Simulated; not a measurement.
**C₂H (doublet): wave-function methods side by side at distance C1–C2 = 0.974 Å, 6-31G**

Aim: climb from Hartree-Fock through coupled cluster and multireference methods for C₂H (doublet) at one geometry and basis, and see what each rung misses.

Method: 6-31G, core rule «outside noble gas», up to 2 orbitals frozen; program: unnamed code, Gaussian basis.

Plan: UHF; CCSD(T) on ROHF; CCSD(T) on UHF; BCCD(T) on ROHF; CISD as a restricted active space (open shells left free, so some higher excitations enter); CCSDT(Q) on ROHF; CCSDT(Q) on UHF; CISDTQ; CCSDTQ on ROHF; CASSCF and MRCISD+Q, 3 electrons in 3 orbitals; CASSCF and NEVPT2, 3 electrons in 3 orbitals; CASSCF and MRCISD+Q, 9 electrons in 9 orbitals; CASSCF and NEVPT4(SD), 9 electrons in 9 orbitals; CASSCF and NEVPT2, 9 electrons in 9 orbitals; Full CI.

31 further runs of the same task are left out: 5 for a known fault of the program, 22 that didn't finish, 4 set aside as unsound or not needed. Runs told in other sessions of the task aren't counted.

### 1 The geometry

The geometry derives from a PBE0/def2-TZVP stationary point (not a proven minimum). One bond is set to the value named and the two fragments are kept rigid.

3 atoms, charge 0, spin multiplicity 2.

Atoms are counted from 1 here; the program's logs count them from 0.

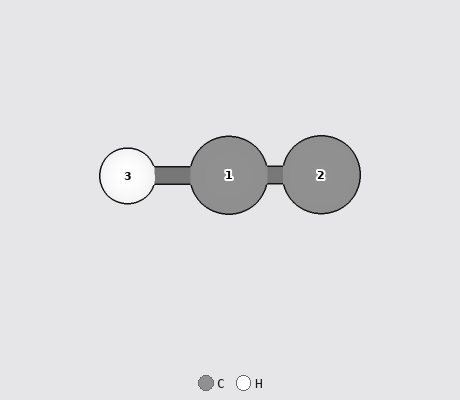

The structure; carbon grey, hydrogen white; atoms are numbered from 1 in the order of the file.

As a file:

```
atom    x (Å)    y (Å)     z (Å)
  C1  0.00000  0.00000  -0.03067
  C2  0.00000  0.00000  -1.00467
  H3  0.00000  0.00000   1.03534
```

In the tables R marks a restricted open-shell determinant and U an unrestricted one; 'pair' is the active space of 3 electrons in 3 orbitals; 'valence' is the active space of 9 electrons in 9 orbitals; energies count from the table's Hartree-Fock row.

### 2 UHF

Contents of in.yaml:

```yaml
crystal:
  periodic: [false, false, false]
  atoms:
    - {symbol: C, position_ang: [0.000000, 0.000000, -0.030672]}
    - {symbol: C, position_ang: [0.000000, 0.000000, -1.004672]}
    - {symbol: H, position_ang: [0.000000, 0.000000, 1.035345]}
basis:
  gaussian: {orbitals: 6-31G}
magnetization: {spin_polarized: true, initial_magnetization: 1}
hamiltonian: {xc: hf}
output: {orbitals: {seedname: orbitals}}
```

The run is started by

```bash
$ dft run in.yaml --threads 1 --pin off --events-out ev --progress --plain --max-ram 2393MiB
```

Log:

```text
Functional definition: HF
  name "HF"
  cite "Fock, Z. Phys. 61, 126 (1930) doi:10.1007/BF01340294"
  parent pbe
  exchange = exact_x
  correlation = 0
286 factors; integrals over basis functions are off by at most 2.2e-4 eV
mean field evaluation 1: about -2064.9967 eV, gradient 1.4e1 eV
mean field evaluation 2: about -2065.0185 eV, gradient 1.4e1 eV
mean field evaluation 4: about -2066.4514 eV, gradient 2.3e0 eV
mean field evaluation 8: about -2066.5671 eV, gradient 1.1e-1 eV
mean field -2066.56722460 eV, -75.9449447343 hartree, gradient 2.1e-5 eV, S^2 0.804424; 0 other end points of the search recorded, 0 dependent functions left out
reference -2066.56722460 eV, -75.9449447343 hartree; 7, 6 occupied and 13, 14 virtual orbitals, 286 factors
Total energy: -2066.56722460 eV, -75.9449447343 hartree
```

It took 0.09 s on 1 thread of Arm Neoverse V1, shared host.

From the report: ⟨S²⟩ of the determinant 0.804 (pure doublet: 0.75).

### 3 CCSD(T) on ROHF

in.yaml, as its differences from that of step 2:

```diff
@@ -8,4 +8,4 @@
   gaussian: {orbitals: 6-31G}
-magnetization: {spin_polarized: true, initial_magnetization: 1}
-hamiltonian: {xc: hf}
-output: {orbitals: {seedname: orbitals}}
+magnetization: {spin_polarized: false, initial_magnetization: 1}
+correlation: {method: ccsd_t, electrons: outside_noble_gas}
+output: {forces: true}
```

Same command.

Log (excerpt; [...] marks lines left out):

```text
Functional definition: HF
  name "HF"
  cite "Fock, Z. Phys. 61, 126 (1930) doi:10.1007/BF01340294"
  parent pbe
[...]
286 factors; integrals over basis functions are off by at most 2.2e-4 eV
[...]
mean field -2066.41986603 eV, -75.9395294070 hartree, gradient 2.6e-6 eV, S^2 0.750000; 1 other end points of the search recorded, 0 dependent functions left out
determinant -2066.41986603 eV, -75.9395294070 hartree, with singles and doubles -2070.59292332 eV, -76.0928864338 hartree
determinant -2063.57008518 eV, -75.8348018924 hartree, with singles and doubles -2067.18107075 eV, -75.9675031645 hartree
2 core orbitals not correlated: weight in the atoms' cores, before any rotation towards them, 1.000 or more for the frozen orbitals, at most 0.000 for the correlated occupied ones
reference -2066.41986603 eV, -75.9395294070 hartree; 5, 4 occupied and 13, 14 virtual orbitals, 286 factors
second order -3.63191329 eV of doubles, -0.03794461 eV of singles
cycle   1  -4.17349026 eV  change   -4.3e-4 eV  update   6.8e-4
[...]
cycle   7  -4.17422434 eV  change   -5.5e-7 eV  update   1.3e-6
perturbative correction -0.08721182 eV, -0.0032049752 hartree
[...]
Total energy: -2070.68130219 eV, -76.0961342973 hartree
Atom 0 at     0.000000     0.000000    -0.030672 Å, force    -0.000000    -0.000000    54.771371 eV/Å
Atom 1 at     0.000000     0.000000    -1.004672 Å, force    -0.000000     0.000000   -54.784310 eV/Å
Atom 2 at     0.000000     0.000000     1.035345 Å, force     0.000000     0.000000     0.012940 eV/Å
Dipole moment:     0.000000    -0.000000     0.122520 e Å
```

It took 0.57 s on 1 thread of Arm Neoverse V1, shared host.

From the report: correlation -4.2614 eV; T1 0.020; largest double amplitude 0.07.

### 4 CCSD(T) on UHF

in.yaml, as its differences from that of step 3:

```diff
@@ -8,3 +8,3 @@
   gaussian: {orbitals: 6-31G}
-magnetization: {spin_polarized: false, initial_magnetization: 1}
+magnetization: {spin_polarized: true, initial_magnetization: 1}
 correlation: {method: ccsd_t, electrons: outside_noble_gas}
```

Launched as before.

Log (excerpt; [...] marks lines left out):

```text
Functional definition: HF
  name "HF"
  cite "Fock, Z. Phys. 61, 126 (1930) doi:10.1007/BF01340294"
  parent pbe
[...]
286 factors; integrals over basis functions are off by at most 2.2e-4 eV
[...]
mean field -2066.56722460 eV, -75.9449447343 hartree, gradient 8.7e-6 eV, S^2 0.804424; 1 other end points of the search recorded, 0 dependent functions left out
determinant -2066.56722460 eV, -75.9449447343 hartree, with singles and doubles -2070.59314876 eV, -76.0928947185 hartree
determinant -2063.59739832 eV, -75.8358056318 hartree, with singles and doubles -2067.18175484 eV, -75.9675283043 hartree
2 core orbitals not correlated: weight in the atoms' cores, before any rotation towards them, 1.000 or more for the frozen orbitals, at most 0.000 for the correlated occupied ones
reference -2066.56722460 eV, -75.9449447343 hartree; 5, 4 occupied and 13, 14 virtual orbitals, 286 factors
second order -3.51366678 eV of doubles, -0.00000000 eV of singles
cycle   1  -4.02625785 eV  change   -3.3e-4 eV  update   6.7e-4
[...]
cycle   7  -4.02706931 eV  change    1.2e-6 eV  update   1.7e-6
perturbative correction -0.08608302 eV, -0.0031634925 hartree
[...]
Total energy: -2070.68037693 eV, -76.0961002945 hartree
Atom 0 at     0.000000     0.000000    -0.030672 Å, force     0.000000     0.000000    54.758292 eV/Å
Atom 1 at     0.000000     0.000000    -1.004672 Å, force     0.000000    -0.000000   -54.769668 eV/Å
Atom 2 at     0.000000     0.000000     1.035345 Å, force     0.000000    -0.000000     0.011376 eV/Å
Dipole moment:    -0.000000     0.000000     0.122702 e Å
```

It took 0.57 s on 1 thread of Arm Neoverse V1, shared host.

From the report: ⟨S²⟩ of the determinant 0.804 (pure doublet: 0.75); correlation -4.1132 eV; T1 0.018; largest double amplitude 0.07.

### 5 BCCD(T) on ROHF

in.yaml, as its differences from that of step 4:

```diff
@@ -8,4 +8,3 @@
   gaussian: {orbitals: 6-31G}
-magnetization: {spin_polarized: true, initial_magnetization: 1}
-correlation: {method: ccsd_t, electrons: outside_noble_gas}
-output: {forces: true}
+magnetization: {spin_polarized: false, initial_magnetization: 1}
+correlation: {method: bccd_t, electrons: outside_noble_gas}
```

Same command.

Log (excerpt; [...] marks lines left out):

```text
Functional definition: HF
  name "HF"
  cite "Fock, Z. Phys. 61, 126 (1930) doi:10.1007/BF01340294"
  parent pbe
[...]
286 factors; integrals over basis functions are off by at most 2.2e-4 eV
[...]
mean field -2066.41986603 eV, -75.9395294070 hartree, gradient 2.6e-6 eV, S^2 0.750000; 1 other end points of the search recorded, 0 dependent functions left out
determinant -2066.41986603 eV, -75.9395294070 hartree, with singles and doubles -2070.59292332 eV, -76.0928864338 hartree
determinant -2063.57008518 eV, -75.8348018924 hartree, with singles and doubles -2067.18107075 eV, -75.9675031645 hartree
2 core orbitals not correlated: weight in the atoms' cores, before any rotation towards them, 1.000 or more for the frozen orbitals, at most 0.000 for the correlated occupied ones
reference -2066.41986603 eV, -75.9395294070 hartree; 5, 4 occupied and 13, 14 virtual orbitals, 286 factors
second order -3.63191329 eV of doubles, -0.03794461 eV of singles
cycle   1  -4.17147945 eV  change    1.6e-3 eV  update   4.1e-3
[...]
cycle   9  -4.17083782 eV  change    3.5e-6 eV  update   1.6e-6
perturbative correction -0.08980637 eV, -0.0033003231 hartree
Total energy: -2070.68051022 eV, -76.0961051929 hartree
```

Wall time 0.54 s (1 thread of Arm Neoverse V1, shared host).

From the report: correlation -4.2606 eV; largest double amplitude 0.07.

### 6 CISD as a restricted active space (open shells left free, so some higher excitations enter)

in.yaml, as its differences from that of step 5:

```diff
@@ -9,2 +9,2 @@
 magnetization: {spin_polarized: false, initial_magnetization: 1}
-correlation: {method: bccd_t, electrons: outside_noble_gas}
+correlation: {active_space: {ras: {orbitals: [4, 1, 13], electrons: 9, max_holes: 2, max_particles: 2}, fixed_orbitals: true}}
```

Launched as before.

Log:

```text
Functional definition: HF
  name "HF"
  cite "Fock, Z. Phys. 61, 126 (1930) doi:10.1007/BF01340294"
  parent pbe
  exchange = exact_x
  correlation = 0
286 factors; integrals over basis functions are off by at most 2.2e-4 eV
mean field evaluation 1: about -2064.9461 eV, gradient 1.7e1 eV
mean field evaluation 2: about -2064.9677 eV, gradient 1.7e1 eV
mean field evaluation 4: about -2066.4074 eV, gradient 1.7e0 eV
mean field evaluation 8: about -2066.4199 eV, gradient 5.6e-3 eV
mean field -2066.41986603 eV, -75.9395294070 hartree, gradient 2.6e-6 eV, S^2 0.750000; 0 other end points of the search recorded, 0 dependent functions left out
reference -2066.41986603 eV, -75.9395294070 hartree; 7, 6 occupied and 13, 14 virtual orbitals, 286 factors
state -2070.37423080 eV, -76.0848496320 hartree
Total energy: -2070.37423080 eV, -76.0848496320 hartree
```

Run time: 0.54 s. Hardware: 1 thread of Arm Neoverse V1, shared host.

From the report: 2,084 determinants.

### 7 CCSDT(Q) on ROHF

in.yaml, as its differences from that of step 6:

```diff
@@ -9,2 +9,2 @@
 magnetization: {spin_polarized: false, initial_magnetization: 1}
-correlation: {active_space: {ras: {orbitals: [4, 1, 13], electrons: 9, max_holes: 2, max_particles: 2}, fixed_orbitals: true}}
+correlation: {method: ccsdt_q, electrons: outside_noble_gas}
```

Same command.

Log (excerpt; [...] marks lines left out):

```text
Functional definition: HF
  name "HF"
  cite "Fock, Z. Phys. 61, 126 (1930) doi:10.1007/BF01340294"
  parent pbe
[...]
441 factors; integrals over basis functions are off by at most 3.7e-8 eV
[...]
mean field -2066.41998447 eV, -75.9395337593 hartree, gradient 2.6e-6 eV, S^2 0.750000; 1 other end points of the search recorded, 0 dependent functions left out
determinant -2066.41998447 eV, -75.9395337593 hartree, with singles and doubles -2070.59303466 eV, -76.0928905254 hartree
determinant -2063.57016380 eV, -75.8348047814 hartree, with singles and doubles -2067.18115472 eV, -75.9675062502 hartree
2 core orbitals not correlated: weight in the atoms' cores, before any rotation towards them, 1.000 or more for the frozen orbitals, at most 0.000 for the correlated occupied ones
reference -2066.41998447 eV, -75.9395337593 hartree; 5, 4 occupied and 13, 14 virtual orbitals, 441 factors
second order -3.63194762 eV of doubles, -0.03794451 eV of singles
cycle   1  -3.94342041 eV  change   -2.7e-1 eV  update   5.6e-2
[...]
cycle  13  -4.26953234 eV  change   -7.6e-8 eV  update   1.1e-6
perturbative correction -0.01132709 eV, -0.0004162628 hartree
Total energy: -2070.70084389 eV, -76.0968524416 hartree
```

It took 3.3 s on 1 thread of Arm Neoverse V1, shared host.

From the report: correlation -4.2809 eV; T1 0.019; largest double amplitude 0.07.

### 8 CCSDT(Q) on UHF

in.yaml, as its differences from that of step 7:

```diff
@@ -8,3 +8,3 @@
   gaussian: {orbitals: 6-31G}
-magnetization: {spin_polarized: false, initial_magnetization: 1}
+magnetization: {spin_polarized: true, initial_magnetization: 1}
 correlation: {method: ccsdt_q, electrons: outside_noble_gas}
```

Launched as before.

Log (excerpt; [...] marks lines left out):

```text
Functional definition: HF
  name "HF"
  cite "Fock, Z. Phys. 61, 126 (1930) doi:10.1007/BF01340294"
  parent pbe
[...]
441 factors; integrals over basis functions are off by at most 3.7e-8 eV
[...]
mean field -2066.56734006 eV, -75.9449489777 hartree, gradient 8.8e-6 eV, S^2 0.804422; 1 other end points of the search recorded, 0 dependent functions left out
determinant -2066.56734006 eV, -75.9449489777 hartree, with singles and doubles -2070.59326029 eV, -76.0928988172 hartree
determinant -2063.59747679 eV, -75.8358085153 hartree, with singles and doubles -2067.18183900 eV, -75.9675313972 hartree
2 core orbitals not correlated: weight in the atoms' cores, before any rotation towards them, 1.000 or more for the frozen orbitals, at most 0.000 for the correlated occupied ones
reference -2066.56734006 eV, -75.9449489777 hartree; 5, 4 occupied and 13, 14 virtual orbitals, 441 factors
second order -3.51370402 eV of doubles, -0.00000000 eV of singles
cycle   1  -3.77567969 eV  change   -2.6e-1 eV  update   5.6e-2
[...]
cycle  15  -4.12247711 eV  change    7.1e-7 eV  update   2.5e-7
perturbative correction -0.01091506 eV, -0.0004011212 hartree
Total energy: -2070.70073224 eV, -76.0968483385 hartree
```

Run time: 2.9 s. Hardware: 1 thread of Arm Neoverse V1, shared host.

From the report: ⟨S²⟩ of the determinant 0.804 (pure doublet: 0.75); correlation -4.1334 eV; T1 0.018; largest double amplitude 0.07.

### 9 CISDTQ

in.yaml, as its differences from that of step 8:

```diff
@@ -8,3 +8,3 @@
   gaussian: {orbitals: 6-31G}
-magnetization: {spin_polarized: true, initial_magnetization: 1}
-correlation: {method: ccsdt_q, electrons: outside_noble_gas}
+magnetization: {spin_polarized: false, initial_magnetization: 1}
+correlation: {active_space: {ras: {orbitals: [4, 1, 13], electrons: 9, max_holes: 4, max_particles: 4}, fixed_orbitals: true}}
```

The command is unchanged.

Log:

```text
Functional definition: HF
  name "HF"
  cite "Fock, Z. Phys. 61, 126 (1930) doi:10.1007/BF01340294"
  parent pbe
  exchange = exact_x
  correlation = 0
286 factors; integrals over basis functions are off by at most 2.2e-4 eV
mean field evaluation 1: about -2064.9461 eV, gradient 1.7e1 eV
mean field evaluation 2: about -2064.9677 eV, gradient 1.7e1 eV
mean field evaluation 4: about -2066.4074 eV, gradient 1.7e0 eV
mean field evaluation 8: about -2066.4199 eV, gradient 5.6e-3 eV
mean field -2066.41986603 eV, -75.9395294070 hartree, gradient 2.6e-6 eV, S^2 0.750000; 0 other end points of the search recorded, 0 dependent functions left out
reference -2066.41986603 eV, -75.9395294070 hartree; 7, 6 occupied and 13, 14 virtual orbitals, 286 factors
state -2070.69025044 eV, -76.0964631396 hartree
Total energy: -2070.69025044 eV, -76.0964631396 hartree
```

Wall time 4.3 s (1 thread of Arm Neoverse V1, shared host).

From the report: 254,032 determinants.

### 10 CCSDTQ on ROHF

in.yaml, as its differences from that of step 9:

```diff
@@ -9,2 +9,2 @@
 magnetization: {spin_polarized: false, initial_magnetization: 1}
-correlation: {active_space: {ras: {orbitals: [4, 1, 13], electrons: 9, max_holes: 4, max_particles: 4}, fixed_orbitals: true}}
+correlation: {method: ccsdtq, electrons: outside_noble_gas}
```

Same command.

Log (excerpt; [...] marks lines left out):

```text
Functional definition: HF
  name "HF"
  cite "Fock, Z. Phys. 61, 126 (1930) doi:10.1007/BF01340294"
  parent pbe
[...]
441 factors; integrals over basis functions are off by at most 3.7e-8 eV
[...]
mean field -2066.41998447 eV, -75.9395337593 hartree, gradient 2.6e-6 eV, S^2 0.750000; 1 other end points of the search recorded, 0 dependent functions left out
determinant -2066.41998447 eV, -75.9395337593 hartree, with singles and doubles -2070.59303466 eV, -76.0928905254 hartree
determinant -2063.57016380 eV, -75.8348047814 hartree, with singles and doubles -2067.18115472 eV, -75.9675062502 hartree
2 core orbitals not correlated: weight in the atoms' cores, before any rotation towards them, 1.000 or more for the frozen orbitals, at most 0.000 for the correlated occupied ones
reference -2066.41998447 eV, -75.9395337593 hartree; 5, 4 occupied and 13, 14 virtual orbitals, 441 factors
second order -3.63194762 eV of doubles, -0.03794451 eV of singles
cycle   1  -3.94342041 eV  change   -2.7e-1 eV  update   5.6e-2
[...]
cycle  14  -4.28089465 eV  change   -1.5e-7 eV  update   8.2e-7
Total energy: -2070.70087911 eV, -76.0968537359 hartree
```

It took 28 s on 1 thread of Arm Neoverse V1, shared host; peak memory 0.31 GiB.

From the report: correlation -4.2809 eV; T1 0.019; largest double amplitude 0.07.

### 11 CASSCF and MRCISD+Q, 3 electrons in 3 orbitals

in.yaml, as its differences from that of step 10:

```diff
@@ -9,2 +9,2 @@
 magnetization: {spin_polarized: false, initial_magnetization: 1}
-correlation: {method: ccsdtq, electrons: outside_noble_gas}
+correlation: {method: fic_mrcisd_q, electrons: outside_noble_gas, active_space: {window: {electrons: 3, orbitals: 3}}}
```

Same command.

Log (excerpt; [...] marks lines left out):

```text
Functional definition: HF
  name "HF"
  cite "Fock, Z. Phys. 61, 126 (1930) doi:10.1007/BF01340294"
  parent pbe
[...]
286 factors; integrals over basis functions are off by at most 2.2e-4 eV
[...]
mean field -2066.41986603 eV, -75.9395294070 hartree, gradient 2.6e-6 eV, S^2 0.750000; 0 other end points of the search recorded, 0 dependent functions left out
reference -2066.41986603 eV, -75.9395294070 hartree; 7, 6 occupied and 13, 14 virtual orbitals, 286 factors
state -2066.98952710 eV, -75.9604640651 hartree
contracted CI cycle   1: correlation 0.00000000 eV, 0.0000000000 hartree, residual 1.57e1 eV
contracted CI cycle   2: correlation -3.30001800 eV, -0.1212734247 hartree, residual 2.87e0 eV
contracted CI cycle   3: correlation -3.44661261 eV, -0.1266606770 hartree, residual 7.63e-1 eV
contracted CI cycle   4: correlation -3.45784169 eV, -0.1270733383 hartree, residual 1.79e-1 eV
contracted CI cycle   5: correlation -3.45843801 eV, -0.1270952528 hartree, residual 5.69e-2 eV
contracted CI cycle   6: correlation -3.45848653 eV, -0.1270970355 hartree, residual 1.60e-2 eV
contracted CI cycle   7: correlation -3.45849154 eV, -0.1270972198 hartree, residual 4.03e-3 eV
contracted CI cycle   8: correlation -3.45849189 eV, -0.1270972329 hartree, residual 1.22e-3 eV
state -2066.98952710 eV, -75.9604640651 hartree; corrected -2070.66595090 eV, -76.0955701479 hartree
Total energy: -2070.66595090 eV, -76.0955701479 hartree
```

It took 0.48 s on 1 thread of Arm Neoverse V1, shared host.

From the report: 5 determinants; active occupations 1.96, 1.00, 0.04.

### 12 CASSCF and NEVPT2, 3 electrons in 3 orbitals

in.yaml, as its differences from that of step 11:

```diff
@@ -9,2 +9,2 @@
 magnetization: {spin_polarized: false, initial_magnetization: 1}
-correlation: {method: fic_mrcisd_q, electrons: outside_noble_gas, active_space: {window: {electrons: 3, orbitals: 3}}}
+correlation: {method: sc_nevpt2, electrons: outside_noble_gas, active_space: {window: {electrons: 3, orbitals: 3}}}
```

Same command.

Log:

```text
Functional definition: HF
  name "HF"
  cite "Fock, Z. Phys. 61, 126 (1930) doi:10.1007/BF01340294"
  parent pbe
  exchange = exact_x
  correlation = 0
286 factors; integrals over basis functions are off by at most 2.2e-4 eV
mean field evaluation 1: about -2064.9461 eV, gradient 1.7e1 eV
mean field evaluation 2: about -2064.9677 eV, gradient 1.7e1 eV
mean field evaluation 4: about -2066.4074 eV, gradient 1.7e0 eV
mean field evaluation 8: about -2066.4199 eV, gradient 5.6e-3 eV
mean field -2066.41986603 eV, -75.9395294070 hartree, gradient 2.6e-6 eV, S^2 0.750000; 0 other end points of the search recorded, 0 dependent functions left out
reference -2066.41986603 eV, -75.9395294070 hartree; 7, 6 occupied and 13, 14 virtual orbitals, 286 factors
state -2066.98952710 eV, -75.9604640651 hartree
state -2066.98952710 eV, -75.9604640651 hartree; corrected -2070.23170613 eV, -76.0796119468 hartree
Total energy: -2070.23170613 eV, -76.0796119468 hartree
```

Run time: 0.21 s. Hardware: 1 thread of Arm Neoverse V1, shared host.

From the report: 5 determinants; active occupations 1.96, 1.00, 0.04.

[end of part 1 of 2]
